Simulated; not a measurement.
**TiO2 (Pbcn): V_O, q = 0**

One charge state (0) of a vacancy in TiO2 (Pbcn), run in a cell of 96 host atoms with 1 O taken out.

Program: an electronic-structure code. Level of theory: plane-wave PAW DFT, r2SCAN; relaxation and single points of a defect supercell. Results are calculated unless marked as measured.

### Step 1. The structure

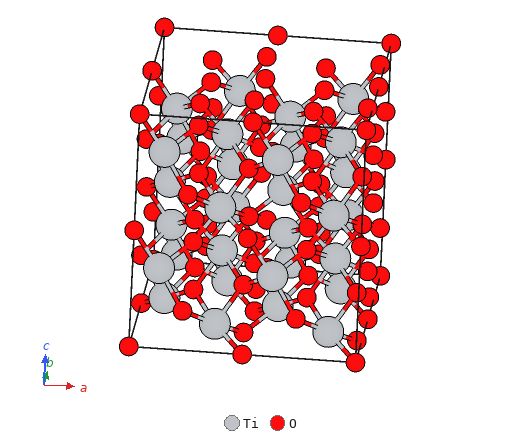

The cell as given, slightly off an axis (titanium light grey, oxygen red). Bonds to atoms that aren't drawn are left out. Some periodic images of atoms are drawn too.

The cell holds 95 atoms: 32 Ti and 63 O. Its edges and angles: a = 9.092 Å, b = 11.028 Å, c = 9.789 Å, α = 90.0°, β = 90.0°, γ = 90.0°. It derives from TiO2 (space group Pbcn). Nearest the centre at fractional (0.386, 0.559, 0.540): Ti39 at 1.87 Å, Ti75 at 1.95 Å, Ti61 at 2.10 Å, O53 at 2.58 Å, O93 at 2.66 Å, O17 at 2.76 Å, O41 at 2.76 Å, O19 at 2.77 Å.

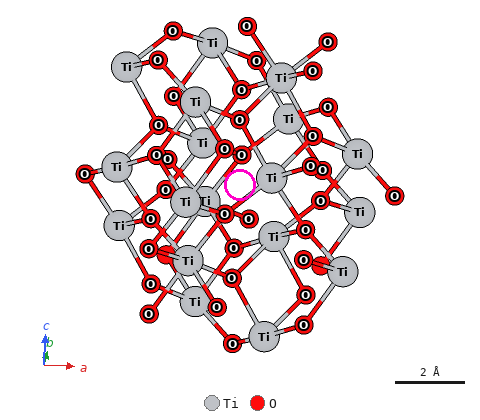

The atoms within 5 Å of the centre. A ring marks the centre wherever it is empty.

Screening for the image-charge correction: ε∞ = (8.12, 6.56, 7.66), ε0 = (96.87, 32.60, 88.33), computed on the host (DFPT, PBEsol, on the r2SCAN cell), and a cell off the functional's own equilibrium shifts the ionic part.

The cell's shortest repeat is 9.1 Å.

Spin is on, and the cell's moment is fixed at 2 μB.

### Step 2. Geometry, r2SCAN

Each atom starts 0.05 Å or so off its site in a random direction. Forces are taken at one point at (¼, ¼, ¼). The moment is locked at 2 μB to get this spin state; other moments, where tried, are runs of their own.

Input file q0_M2.relax/input.yaml:

```yaml
crystal:
  lattice:
    - [4.54609618, 0.0, 0.0]
    - [0.0, 5.5138361, 0.0]
    - [0.0, 0.0, 4.89463468]
  atoms:
    - { symbol: Ti, position: [0.5, 0.67581836, 0.75] }
    - { symbol: Ti, position: [0.0, 0.82418164, 0.25] }
    - { symbol: Ti, position: [0.5, 0.32418164, 0.25] }
    - { symbol: Ti, position: [0.0, 0.17581836, 0.75] }
    - { symbol: O, position: [0.72887088, 0.61816112, 0.08083329] }
    - { symbol: O, position: [0.22887088, 0.88183888, 0.91916671] }
    - { symbol: O, position: [0.77112912, 0.88183888, 0.58083329] }
    - { symbol: O, position: [0.27112912, 0.61816112, 0.41916671] }
    - { symbol: O, position: [0.72887088, 0.38183888, 0.58083329] }
    - { symbol: O, position: [0.22887088, 0.11816112, 0.41916671] }
    - { symbol: O, position: [0.77112912, 0.11816112, 0.08083329] }
    - { symbol: O, position: [0.27112912, 0.38183888, 0.91916671] }
  supercell: [2, 2, 2]
  defects: [{ vacancy: 46 }]
basis:
  ecutwfc: 500
  xc_grid: 2
hamiltonian:
  xc: r2scan
  pseudopotentials: { kind: paw, paw: { folder: soft_1 } }
kpoints:
  mp_grid: { grid: [1, 1, 1], shift: [0.25, 0.25, 0.25] }
magnetization:
  spin_polarized: true
  initial_magnetization: 2
  spin_locking: { lock_magnetization: hard }
scf:
  occupations: { method: fixed }
  max_iter: 100
output:
  forces: true
  charged_corrections: { epsilon: [8.12, 6.56, 7.66], static_epsilon: [96.87, 32.6, 88.33] }
relax:
  f_tol: 0.02
  max_steps: 80
  random_displacement: { amplitude: 0.05, seed: 3493 }
checkpoint:
  write: "../q0_M2.relax.run"
  compress: false
  write_wavefunctions: true
  write_every: 100000
```

The run is started by

```sh
$ dft run input.yaml --threads 8 --pin off --max-ram 15073MiB --backend cpu --events-out ev --progress --plain --runs-dir out
```

Numbers of over 12 decimals in the logs are rounded to 6 here.

Log:

```text
[... repeated set-up lines and file paths are left out, and long positions are rounded to six places ...]
Warning: This run holds its total moment fixed (magnetization.spin_locking.lock_magnetization: hard) and mixes its density by anderson or broyden (scf.mixing.algorithm, typed or taken by auto). [...]
Engine: dft, aarch64-unknown-linux-gnu
Pseudopotentials: kind: paw
Pseudopotential: Ti, paw, valence charge 12, recommended cutoff 500 eV (meta_gga), soft_1/Ti.paw
Pseudopotential: O, paw, valence charge 6, recommended cutoff 500 eV (meta_gga), soft_1/O.paw
Functional definition: r2SCAN
  parameter k0 = 0.174
  parameter k1 = 0.065
  parameter a1 = 4.9479
  exchange = r2scan_x(k0 = k0, k1 = k1, a1 = a1)
  correlation = r2scan_c
Crystal: 95 atoms, lattice volume = 981.528 Å³
Basis set: ecut = 500 eV, 24899 PW (Γ), exchange–correlation on 144×162×144 points (8 copies of the dense FFT grid, shifted against one another)
Bands: 477, of which v1, the nominal top of the filled ones, is band 381 counted from 1 (380 counted from 0)
Symmetry: 1 space group operations
k-points: 1
Non-local potential: Ti, projectors of the file, l = 0: 3, l = 1: 2, l = 2: 3, l = 3: 1
Non-local potential: O, projectors of the file, l = 0: 2, l = 1: 2, l = 2: 1
PAW form: soft (Blöchl's): semilocal exchange-correlation on the pseudo side does not see the compensation charge
PAW frozen core: Ti, regenerated for the run's functional (the file was generated under x = pbe(κ = 0.804, μ = 0.219515), c = pbe(β = 0.066725))
PAW frozen core: O, regenerated for the run's functional (the file was generated under x = pbe(κ = 0.804, μ = 0.219515), c = pbe(β = 0.066725))
PAW one-centre angular grid: Ti, 590 points (default); XC on 160 Gauss nodes
PAW one-centre angular grid: O, 302 points (default); XC on 160 Gauss nodes
Initial density: superposition of atomic densities (chi_scale 0.1, normalization cell, long waves kept (reshape's long-wave potential 0.27 eV rms))
Starting moments: Σ|m| = 2 μB on 95 of 95 sites
Initial wavefunctions: pseudopotential atomic-orbital guess
Functional: x = r2scan, c = r2scan; τ floored in thin density (d = 2e-4 eV/Å³)
SCF iter   1: F=—  HF=-116104.805876 eV  |F-HF|=—  |Δ(HF+E_count)|=         —  Δρ=4.09e-2 (↑4.09e-2 ↓4.04e-2)  dr2=6.36e1  dr2_τ=2.70e0  dr2_m=6.16e-1  M=2.000 μB ∫|m|=2.124 μB  β_m=1.20  ethr=3.10e-3  ⟨swp⟩=4.0  Hψ=2588  notcnv=0  defer=182
preconditioner: auto → Resta (q_TF=auto, 2.616 Å⁻¹)  ε∞=7.1  [insulator: Δε(μ)=0.080 eV  Ē_g=10.777 eV  n_scr=282 (ndim 8)  ℏωp=26.7 eV  f_vac=0.000  ε∞_Penn≈7.1]
spin=Collinear: Resta preconditioning applied to the charge; magnetization (m = ρ↑ − ρ↓) channel mixes plain (no charge-response kernel on spin).
SCF iter   2: F=—  HF=-116104.313774 eV  |F-HF|=—  |Δ(HF+E_count)|=   4.92e-1  Δρ=2.25e-2 (↑2.22e-2 ↓2.25e-2)  dr2=1.72e1  dr2_τ=2.92e-1  dr2_m=1.75e-2  M=2.000 μB ∫|m|=2.164 μB  β_m=1.20  ethr=3.10e-3  ⟨swp⟩=3.0  Hψ=1727  notcnv=0  defer=181  κ⁻¹=1.0e0(r=1)
SCF iter   3: F=—  HF=-116106.852051 eV  |F-HF|=—  |Δ(HF+E_count)|=    2.54e0  Δρ=1.49e-2 (↑1.48e-2 ↓1.49e-2)  dr2=6.12e0  dr2_τ=9.73e-2  dr2_m=8.71e-3  M=2.000 μB ∫|m|=2.261 μB  β_m=1.20  ethr=2.25e-3  ⟨swp⟩=3.0  Hψ=1174  notcnv=0  defer=182  κ⁻¹=6.6e-2(r=2)
SCF iter   4: F=—  HF=-116107.805417 eV  |F-HF|=—  |Δ(HF+E_count)|=   9.53e-1  Δρ=7.95e-3 (↑7.95e-3 ↓7.77e-3)  dr2=1.77e0  dr2_τ=2.73e-2  dr2_m=4.24e-3  M=2.000 μB ∫|m|=2.253 μB  β_m=1.20  ethr=8.03e-4  ⟨swp⟩=2.5  Hψ=1626  notcnv=0  defer=185  κ⁻¹=2.1e-2(r=3)
SCF iter   5: F=—  HF=-116108.021606 eV  |F-HF|=—  |Δ(HF+E_count)|=   2.16e-1  Δρ=3.22e-3 (↑3.22e-3 ↓2.81e-3)  dr2=2.31e-1  dr2_τ=5.69e-3  dr2_m=1.37e-2  M=2.000 μB ∫|m|=2.262 μB  β_m=1.20  ethr=2.32e-4  ⟨swp⟩=3.0  Hψ=1406  notcnv=0  defer=186  κ⁻¹=4.9e-3(r=4)
SCF iter   6: F=—  HF=-116108.052245 eV  |F-HF|=—  |Δ(HF+E_count)|=   3.06e-2  Δρ=1.98e-3 (↑1.98e-3 ↓1.96e-3)  dr2=1.17e-1  dr2_τ=2.12e-3  dr2_m=4.11e-4  M=2.000 μB ∫|m|=2.257 μB  β_m=1.20  ethr=3.03e-5  ⟨swp⟩=2.5  Hψ=1619  notcnv=0  defer=182  κ⁻¹=1.3e-3(r=5)
SCF iter   7: F=—  HF=-116108.077357 eV  |F-HF|=—  |Δ(HF+E_count)|=   2.51e-2  Δρ=1.37e-3 (↑1.37e-3 ↓1.02e-3)  dr2=4.21e-2  dr2_τ=9.38e-4  dr2_m=2.07e-3  M=2.000 μB ∫|m|=2.248 μB  β_m=1.20  ethr=1.53e-5  ⟨swp⟩=3.5  Hψ=1507  notcnv=0  defer=188  κ⁻¹=2.9e-4(r=6)
SCF iter   8: F=—  HF=-116108.085464 eV  |F-HF|=—  |Δ(HF+E_count)|=   8.11e-3  Δρ=7.72e-4 (↑7.72e-4 ↓6.67e-4)  dr2=1.49e-2  dr2_τ=2.75e-4  dr2_m=2.82e-4  M=2.000 μB ∫|m|=2.248 μB  β_m=1.20  ethr=5.53e-6  ⟨swp⟩=3.0  Hψ=1495  notcnv=0  defer=188  κ⁻¹=1.4e-4(r=7)
SCF iter   9: F=—  HF=-116108.089573 eV  |F-HF|=—  |Δ(HF+E_count)|=   4.11e-3  Δρ=4.12e-4 (↑4.12e-4 ↓3.55e-4)  dr2=3.91e-3  dr2_τ=7.19e-5  dr2_m=9.33e-5  M=2.000 μB ∫|m|=2.245 μB  β_m=1.20  ethr=1.96e-6  ⟨swp⟩=2.5  Hψ=1622  notcnv=0  defer=188  κ⁻¹=2.9e-5(r=8)
SCF iter  10: F=—  HF=-116108.091975 eV  |F-HF|=—  |Δ(HF+E_count)|=   2.40e-3  Δρ=2.21e-4 (↑2.21e-4 ↓1.84e-4)  dr2=9.18e-4  dr2_τ=1.70e-5  dr2_m=1.76e-5  M=2.000 μB ∫|m|=2.242 μB  β_m=1.20  ethr=5.14e-7  ⟨swp⟩=2.0  Hψ=1576  notcnv=0  defer=188  κ⁻¹=3.4e-5(r=8)
SCF iter  11: F=—  HF=-116108.092248 eV  |F-HF|=—  |Δ(HF+E_count)|=   2.73e-4  Δρ=1.42e-4 (↑1.42e-4 ↓1.16e-4)  dr2=3.61e-4  dr2_τ=5.82e-6  dr2_m=4.86e-6  M=2.000 μB ∫|m|=2.241 μB  β_m=1.20  ethr=1.20e-7  ⟨swp⟩=2.5  Hψ=1495  notcnv=0  defer=188  κ⁻¹=3.2e-5(r=8)
SCF iter  12: F=—  HF=-116108.092395 eV  |F-HF|=—  |Δ(HF+E_count)|=   1.46e-4  Δρ=9.98e-5 (↑9.98e-5 ↓7.89e-5)  dr2=1.70e-4  dr2_τ=2.14e-6  dr2_m=3.09e-6  M=2.000 μB ∫|m|=2.241 μB  β_m=1.20  ethr=4.74e-8  ⟨swp⟩=2.5  Hψ=1474  notcnv=0  defer=188  κ⁻¹=2.2e-5(r=8)
SCF iter  13: F=—  HF=-116108.092474 eV  |F-HF|=—  |Δ(HF+E_count)|=   7.96e-5  Δρ=6.54e-5 (↑6.54e-5 ↓5.08e-5)  dr2=7.43e-5  dr2_τ=7.09e-7  dr2_m=9.79e-7  M=2.000 μB ∫|m|=2.241 μB  β_m=1.20  ethr=2.22e-8  ⟨swp⟩=3.0  Hψ=1491  notcnv=0  defer=188  κ⁻¹=5.3e-5(r=8)
SCF iter  14: F=—  HF=-116108.092514 eV  |F-HF|=—  |Δ(HF+E_count)|=   3.96e-5  Δρ=3.46e-5 (↑3.46e-5 ↓2.56e-5)  dr2=2.03e-5  dr2_τ=2.46e-7  dr2_m=5.21e-7  M=2.000 μB ∫|m|=2.241 μB  β_m=1.20  ethr=9.75e-9  ⟨swp⟩=3.0  Hψ=1508  notcnv=0  defer=188  κ⁻¹=2.9e-5(r=8)
SCF iter  15: F=—  HF=-116108.092525 eV  |F-HF|=—  |Δ(HF+E_count)|=   1.11e-5  Δρ=2.28e-5 (↑2.28e-5 ↓1.73e-5)  dr2=8.81e-6  dr2_τ=1.35e-7  dr2_m=1.86e-7  M=2.000 μB ∫|m|=2.242 μB  β_m=1.20  ethr=1.31e-9  ⟨swp⟩=4.0  Hψ=2449  notcnv=0  κ⁻¹=9.9e-5(r=8)
[...]
SCF iter   4: F=—  HF=-116110.157717 eV  |F-HF|=—  |Δ(HF+E_count)|=   7.32e-5  Δρ=1.61e-4 (↑1.61e-4 ↓1.58e-4)  dr2=6.98e-4  dr2_τ=1.25e-5  dr2_m=2.43e-6  M=2.000 μB ∫|m|=2.409 μB  β_m=1.20  ethr=1.83e-7  ⟨swp⟩=2.5  Hψ=1335  notcnv=0  defer=153  κ⁻¹=1.1e-2(r=3)
SCF iter   5: F=—  HF=-116110.157694 eV  |F-HF|=—  |Δ(HF+E_count)|=   2.27e-5  Δρ=1.20e-4 (↑1.20e-4 ↓6.82e-5)  dr2=3.11e-4  dr2_τ=6.40e-6  dr2_m=2.90e-5  M=2.000 μB ∫|m|=2.408 μB  β_m=1.20  ethr=9.17e-8  ⟨swp⟩=2.5  Hψ=1506  notcnv=0  defer=155  κ⁻¹=3.6e-3(r=4)
SCF iter   6: F=—  HF=-116110.157715 eV  |F-HF|=—  |Δ(HF+E_count)|=   2.14e-5  Δρ=3.26e-5 (↑3.26e-5 ↓2.87e-5)  dr2=4.07e-5  dr2_τ=5.01e-7  dr2_m=6.81e-7  M=2.000 μB ∫|m|=2.408 μB  β_m=1.20  ethr=4.08e-8  ⟨swp⟩=2.5  Hψ=1505  notcnv=0  defer=150  κ⁻¹=9.3e-4(r=5)
SCF iter   7: F=—  HF=-116110.159444 eV  |F-HF|=—  |Δ(HF+E_count)|=   1.73e-3  Δρ=1.69e-5 (↑1.69e-5 ↓1.49e-5)  dr2=7.54e-6  dr2_τ=1.55e-7  dr2_m=2.90e-7  M=2.000 μB ∫|m|=2.408 μB  β_m=1.20  ethr=5.35e-9  ⟨swp⟩=2.5  Hψ=1510  notcnv=0  defer=150  κ⁻¹=1.9e-4(r=6)
SCF iter   8: F=—  HF=-116110.159445 eV  |F-HF|=—  |Δ(HF+E_count)|=   6.95e-7  Δρ=1.10e-5 (↑1.10e-5 ↓1.10e-5)  dr2=3.21e-6  dr2_τ=6.44e-8  dr2_m=1.41e-8  M=2.000 μB ∫|m|=2.408 μB  β_m=1.20  ethr=9.90e-10  ⟨swp⟩=2.5  Hψ=1504  notcnv=0  defer=150  κ⁻¹=4.5e-5(r=7)
SCF iter   9: F=—  HF=-116110.159446 eV  |F-HF|=—  |Δ(HF+E_count)|=   5.35e-7  Δρ=6.22e-6 (↑6.22e-6 ↓5.94e-6)  dr2=8.82e-7  dr2_τ=2.22e-8  dr2_m=1.90e-8  M=2.000 μB ∫|m|=2.409 μB  β_m=1.20  ethr=4.21e-10  ⟨swp⟩=2.5  Hψ=1406  notcnv=0  defer=150  κ⁻¹=1.3e-5(r=8)
SCF iter  10: F=—  HF=-116110.159446 eV  |F-HF|=—  |Δ(HF+E_count)|=   1.91e-7  Δρ=3.13e-6 (↑3.13e-6 ↓2.95e-6)  dr2=2.40e-7  dr2_τ=5.80e-9  dr2_m=3.76e-9  M=2.000 μB ∫|m|=2.409 μB  β_m=1.20  ethr=1.16e-10  ⟨swp⟩=2.5  Hψ=1385  notcnv=0  defer=150  κ⁻¹=3.1e-5(r=8)
SCF iter  11: F=-116110.159446 eV  HF=-116110.159446 eV  |F-HF|=2.26e-8  |Δ(HF+E_count)|=   5.05e-8  Δρ=1.81e-6 (↑1.81e-6 ↓1.75e-6)  dr2=7.85e-8  dr2_τ=1.95e-9  dr2_m=7.67e-10  M=2.000 μB ∫|m|=2.409 μB  ethr=1.31e-11  ⟨swp⟩=4.0  Hψ=2433  notcnv=0
SCF 20 converged in 11 iterations: F = -116110.159446 eV  dr2 = 7.85e-8
relax step  20: F+E_penalty+E_count = -116110.15944589 eV  Δ(F+E_penalty+E_count) = -6.312e-4 eV  max|allowed force component| = 1.420e-2 eV/Å  Δτ_max = 0.0035 Å  (11 SCF iters, accepted)
NSCF: frozen V_eff on 1 k-points
the band table was solved once a step of the walk had ended and its energy, with any forces and stress, was formed, with the checks that follow a solve (3490 applications of the Hamiltonian). They found nothing against the state; [...]
iter 1 solved again at ethr=1.04e-11 eV; its pass at ethr=3.10e-3 eV (dr2=7.89e-8 eV) is discarded
SCF iter   1: F=—  HF=-116110.159446 eV  |F-HF|=—  |Δ(HF+E_count)|=         —  Δρ=1.81e-6 (↑1.81e-6 ↓1.75e-6)  dr2=7.86e-8  dr2_τ=1.95e-9  dr2_m=7.67e-10  M=2.000 μB ∫|m|=2.409 μB  β_m=1.20  ethr=1.04e-11  ⟨swp⟩=1.0  Hψ=2650  notcnv=0
SCF iter   2: F=-116110.159446 eV  HF=-116110.159446 eV  |F-HF|=1.90e-8  |Δ(HF+E_count)|=   1.58e-8  Δρ=1.31e-6 (↑1.30e-6 ↓1.31e-6)  dr2=4.51e-8  dr2_τ=1.02e-9  dr2_m=1.78e-10  M=2.000 μB ∫|m|=2.409 μB  ethr=1.03e-11  ⟨swp⟩=3.0  Hψ=1724  notcnv=0
SCF 21 converged in 2 iterations: F = -116110.159446 eV  dr2 = 4.51e-8
NSCF: frozen V_eff on 1 k-points
the band table was solved once a step of the walk had ended and its energy, with any forces and stress, was formed, with the checks that follow a solve (2634 applications of the Hamiltonian). They found nothing against the state; [...]
SCF converged after 2 iterations
Stability not checked: this state was not tested for a lower state beside it, because the mixer in use, unlike msr1, does not test its closes by its own steps (another_mixer; see scf.mixing.algorithm and scf.lower_state_search)
Magnetization: 2.0000 μB (382.0000 up, 380.0000 down)
Absolute magnetization: 2.4073 μB (∫|ρ↑−ρ↓|, with the PAW one-centre terms)
Spin contamination: 0.0090 ħ² per cell (⟨S²⟩ above its minimum at these occupations)
Per-site moments (μB) at R_I (Å): [(0.024200, 0.768146), (0.012739, 0.764003), (0.00383844, 0.770048), [... 92 left out ...]
Free energy (F): -116110.159446 eV
Harris-Foulkes:  -116110.159446 eV  (|F-HF|=1.90e-8)
Internal energy: -116110.159446 eV  (E = F + TS)
E sigma→0 (E₀):  -116110.159446 eV
Fermi energy:    11.386865 (↑ 11.386865, ↓ 8.374928) eV
--- Per-component energies (eV) ---
  E_band       = -6874.720992
  E_kinetic    = 19641.143233
  E_local      = -50068.403534  (includes V_loc(G=0)·N_el)
  E_nonlocal   = 5047.914420
  E_hartree    = 18923.732330
  E_xc         = -8118.321564
  E_vxc        = -11665.123249  (∫ρ·V_xc dr)
  E_paw        = -43911.450832  (= ΣΔE_a)
  E_vpaw       = -8424.117088  (= ΣTr[D̂ρ^β])
  E_aug_tail   = 0.016375  (compensation charges beyond the density's cutoff)
  E_vtau       = 746.377249  (kinetic-family band-sum trace: ∫τ·v_τ [+ j·A + Jᵃ·Aᵃ] dr)
  E_ewald      = -57614.666979
  E_core_change = -10.122895  (= ΣΔE_core)
  E_smearing   = -0.000000  (= −TS)
  E_closure    = 0.000000  (closes the sum)
  Σ components = -116110.159446   (vs F -116110.159446, Δ=0.00e0)
--- Forces (eV/Å), atoms counted from 1 ---
  atom   1  Ti    -0.00218489    -0.00700106    -0.00055742
  atom   2  Ti     0.00387490    -0.00523012    -0.00160437
  [... 4 atoms left out ...]
  atom   7  O      0.00161130    -0.00351490    -0.00558203
  [... 9 atoms left out ...]
  atom  17  O     -0.00323485    -0.00612326    -0.00468217
  [... 1 atom left out ...]
  atom  19  O     -0.00144288     0.00286633     0.00193986
  [... 19 atoms left out ...]
  atom  39  Ti    -0.00475581    -0.00629449    -0.00002544
  [... 1 atom left out ...]
  atom  41  O     -0.00239160     0.00098604    -0.00622324
  [... 11 atoms left out ...]
  atom  53  O      0.00302394    -0.00290206    -0.00039821
  [... 7 atoms left out ...]
  atom  61  Ti     0.00636448     0.00148401    -0.00106479
  [... 13 atoms left out ...]
  atom  75  Ti    -0.00159622    -0.00256699     0.00575853
  [... 7 atoms left out ...]
  atom  83  O      0.00034160     0.00010299    -0.00139073
  [... 9 atoms left out ...]
  atom  93  O     -0.00238996     0.00143206     0.00661589
  [... 2 atoms left out ...]
  max |Σ_I F_I| component: 4.42e-3 eV/Å
--- Band table (eV) ---
  k-point 0 ↑: bands = ["-50.0820", "-50.0784", "-50.0709", "-50.0604", [... 469 left out ...] "13.5148", "13.5637", "13.6168", "13.6652"]
  k-point 0 ↓: bands = ["-50.0669", "-50.0632", "-50.0523", "-50.0466", [... 469 left out ...] "13.6195", "13.6666", "13.7537", "13.8985"]
--- Relaxed structure (20 steps of the walk, 15 accepted, 0 SCFs on fresh bases) ---
  F+E_penalty+E_count = -116110.15944589 eV   max|allowed force component| = 1.420e-2 eV/Å
  atoms:
    - { symbol: Ti, position: [0.253899, 0.339209, 0.376760] }
    - { symbol: Ti, position: [0.003480, 0.411587, 0.127498] }
    [... 4 atoms left out ...]
    - { symbol: O, position: [0.386041, 0.441916, 0.288805] }
    [... 9 atoms left out ...]
    - { symbol: O, position: [0.365320, 0.311580, 0.540569] }
    [... 1 atom left out ...]
    - { symbol: O, position: [0.383737, 0.440991, 0.783460] }
    [... 19 atoms left out ...]
    - { symbol: Ti, position: [0.225731, 0.688398, 0.639588] }
    [... 1 atom left out ...]
    - { symbol: O, position: [0.364314, 0.802908, 0.542761] }
    [... 11 atoms left out ...]
    - { symbol: O, position: [0.610135, 0.441816, 0.459857] }
    [... 7 atoms left out ...]
    - { symbol: Ti, position: [0.510291, 0.402624, 0.629873] }
    [... 13 atoms left out ...]
    - { symbol: Ti, position: [0.513522, 0.587952, 0.360062] }
    [... 7 atoms left out ...]
    - { symbol: O, position: [0.634666, 0.689968, 0.460423] }
    [... 9 atoms left out ...]
    - { symbol: O, position: [0.605935, 0.557079, 0.701280] }
    [... 2 atoms left out ...]
```

The job ended after 20 min (8 threads of Arm Neoverse V2, shared host; peak memory 6.8 GiB).

[end of part 1 of 2]

[Logs are printed without paths, hosts, clocks, repeated set-up lines and the standing remarks that a program may print on its own settings, such as how far it seeks lower states.]

[Hosts, paths, dates, database ids (printed as entryN), source tags and the programs' standing remarks are cut or masked in the printed files.]

[A defect's name tells the site on which it was built; relaxed atoms can leave that site.]

[For some hosts the program warned that the k-mesh of the response run may be too coarse for force constants and the static dielectric constant; such warnings are not shown here.]
